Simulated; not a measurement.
# Density of states and valence spectrum of Hf₃N₄

Hf₃N₄ (space group I4̄3d, No. 220), a = 6.701 Å. Calculated with the r²SCAN functional (a plane-wave cutoff of 500 eV and 6 × 6 × 6 k-points); the density of states was taken on 8 × 8 × 8 k-points. Each shell's density of states is weighted with its atomic cross section and broadened (Gaussian of 0.1 eV, Lorentzian of 0.2 eV growing by 0.08 eV per eV of depth).

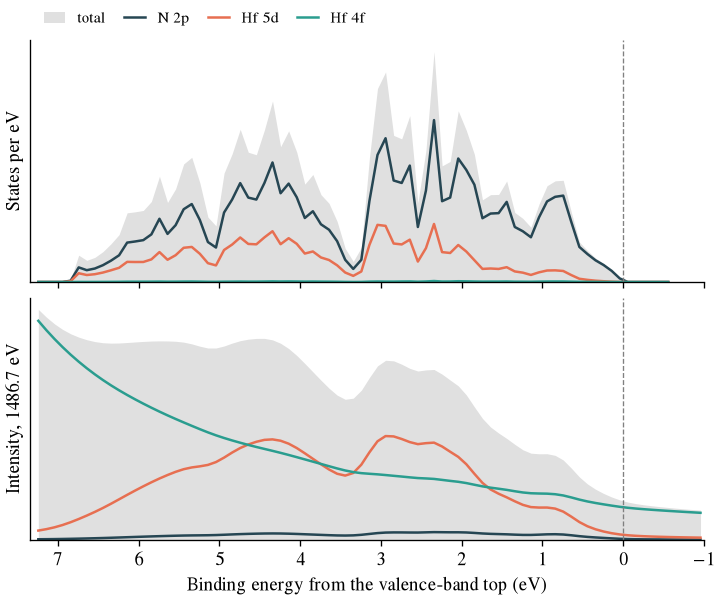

Of the filled states in the plot 69 % are N 2p, but they give 6 % of the intensity that these states yield at 1486.7 eV, since their cross section per electron is small. In the plot the spectrum peaks at 2.9 eV (Hf 5d, 58 %) and 4.4 eV (Hf 5d, 49 %). Another strong line lies outside the plot: Hf 4f at 11.6 eV. Measured levels of such inner shells lie deeper. Spin–orbit coupling, left out here, splits the Hf 4f line. With the lifetime broadening chosen here, its tail reaches into the plot and counts in the shares. Deeper filled states (mostly N 2s, near 14.9 eV) aren't shown.

Kohn–Sham levels stand in for ionisation energies here, which is an approximation. Spin–orbit coupling is left out; it splits the Hf 4f level in two, over 1 eV apart. r²SCAN also puts this level too high.

The run (SCF, bands and DOS, r2SCAN, Hf3N4, 14 atoms, k-mesh 6×6×6, cutoff 500 eV, dense mesh 8×8×8) took 83 s on 4 threads of AMD EPYC 7B13 (Zen 3), shared host.
